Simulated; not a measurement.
# Single-point calculation, with input and output: MoS$_{2}$ (part 1 of 2)

System: MoS$_{2}$ (R-3m, 3 atoms in the cell).
Method: DFT r2SCAN+U, scalar-relativistic, plane waves, PAW, Ueff = 4 eV on Mo atom 1 d, spin-polarised.

The structure derives from an entry of the Crystallography Open Database. It belongs to a series of runs on one base structure; here: from atoms, default search. Figures and captions count atoms from 1; the log counts them from 0 in places.

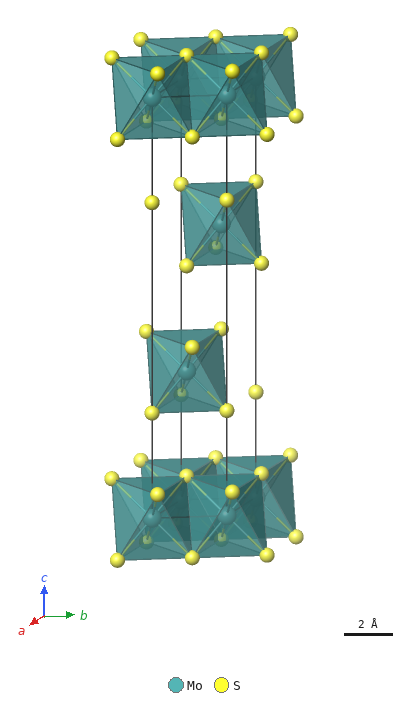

Figure 1. The input geometry (polyhedral view of the cell 3 times as large as that of the calculation, set on its symmetry axes, seen slightly off an axis; polyhedra are completed across the faces of the cell). An atom can appear more than once, as a periodic image.

### Input
```yaml
crystal:
  lattice:
    - [1.58550029, 0.91538902, 6.11499825]
    - [-1.58550029, 0.91538902, 6.11499825]
    - [0.0, -1.83077804, 6.11499825]
  atoms:
    - { symbol: Mo, position: [0.0, 0.0, 0.0], spin: 2.0 }
    - { symbol: S, position: [0.75, 0.75, 0.75] }
    - { symbol: S, position: [0.25, 0.25, 0.25] }
basis:
  ecutwfc: 500
  ecutrho_ratio: 4
kpoints:
  mp_grid: { grid: [7, 7, 7] }
hamiltonian:
  xc: r2scan
  hubbard: { sites: [{ site: 0, l: d, u_eff: 4.0 }] }
scf:
  occupations: { method: gaussian, width: 0.05 }
output:
  forces: true
  stress: true
  eigenvalues: true
  populations: true
  hubbard: { sites: [{ site: 0, l: d }] }
  write_density: true
  write_potential: true
  elf: true
  volumetric_format: npy
magnetization:
  spin_polarized: true
```

Run on 4 threads of Arm Neoverse V1, 24 GiB of memory available, shared host.

Run as:
```bash
dft run input.yaml --threads 4 --pin off --max-ram 6144MiB --backend cpu --events-out ev --progress --plain --runs-dir out
```

### The program's output
```
basis.fft_grid_basis auto: the FFT boxes are laid along the combinations [[1, -1, 0], [0, 1, 0], [0, -1, 1]] of the cell's own vectors, 3.171, 6.383 and 3.171 Å long. The dense box has 24×48×24 points. Along the cell's own vectors, as sized, it would have 48×48×48, 4.00 times as many. Of the 12 symmetry operations that the crystal satisfies within crystal.symmetry.tolerance (time reversal apart; of a slab, those that keep its plane) the dense box along the cell's own vectors carries 12, and the one as laid loses 8 of those. basis.fft_grid_basis: typed keeps the cell's own vectors: state it where this run's energies or levels are differenced outside the engine with another run's, or held beside a run that keeps those vectors. Those combinations have planes normal to reciprocal vector 3, as the cell's own vectors have. Each planar average written beside output.write_density, output.write_potential has a row for each plane of the box: 24. The volumetric files lie along those combinations, not along the cell's own vectors: a cube or XSF file states them, and fields.json those of NumPy files.
Mo: projections on atomic orbitals take those of the free atom [Ar 3d10] 4s2 4p6 4d5 5s1, of charge +0.00 (hamiltonian.pseudopotentials.projection_atoms); the dataset's partial waves leave at most 6.0e-6 of an orbital's norm unspanned inside its sphere
S: projections on atomic orbitals take those of the free atom [Ne] 3s2 3p4, of charge +0.00 (hamiltonian.pseudopotentials.projection_atoms); the dataset's partial waves leave at most 1.6e-7 of an orbital's norm unspanned inside its sphere
Engine: dft, aarch64-unknown-linux-gnu
Pseudopotentials: kind: paw
Pseudopotential: Mo, paw, valence charge 14, recommended cutoff 500 eV (meta_gga), Mo.paw
Pseudopotential: S, paw, valence charge 6, recommended cutoff 500 eV (meta_gga), S.paw
Functional definition: r2SCAN
  parameter k0 = 0.174
  parameter k1 = 0.065
  parameter a1 = 4.9479
  exchange = r2scan_x(k0 = k0, k1 = k1, a1 = a1)
  correlation = r2scan_c
Crystal: 3 atoms, lattice volume = 53.250 Å³
Basis set: ecut = 500 eV, 1355 PW (Γ), FFT grids on a1−a2, a2, −a2+a3, exchange–correlation on 96×192×96 points (64 copies of the dense FFT grid, shifted against one another)
Bands: 18, of which v1, the nominal top of the filled ones, is band 13 counted from 1 (12 counted from 0)
Symmetry: 12 space group operations
Space group: R-3m (ITA 166), of the structure as read, at distance tolerance 3.8e-5 Å
Magnetic group: BNS 166.97 (UNI 1327), of the structure as read, at distance tolerance 3.8e-5 Å
k-points: 44 of 343
Non-local potential: Mo, projectors of the file, l = 0: 3, l = 1: 2, l = 2: 2, l = 3: 1
Non-local potential: S, projectors of the file, l = 0: 2, l = 1: 2, l = 2: 2
PAW form: soft (Blöchl's): semilocal exchange-correlation on the pseudo side does not see the compensation charge
PAW frozen core: Mo, regenerated for the run's functional (the file was generated under x = pbe(κ = 0.804, μ = 0.2195149727645171), c = pbe(β = 0.06672455060314922))
PAW frozen core: S, regenerated for the run's functional (the file was generated under x = pbe(κ = 0.804, μ = 0.2195149727645171), c = pbe(β = 0.06672455060314922))
PAW one-centre angular grid: Mo, 590 points (default); XC on 160 Gauss nodes
PAW one-centre angular grid: S, 302 points (default); XC on 160 Gauss nodes
Initial density: superposition of atomic densities (chi_scale 0.1, normalization cell)
Starting moments: Σ|m| = 2 μB on 1 of 3 sites
Initial wavefunctions: pseudopotential atomic-orbital guess
Functional: x = r2scan, c = r2scan; τ floored in thin density (d = 2e-4 eV/Å³)
```

Run time: the run behind this (3 atoms in its input) needed 36 s (wall time) on 4 threads of Arm Neoverse V1. The machine was shared, so the time is rough. The program was a development build.
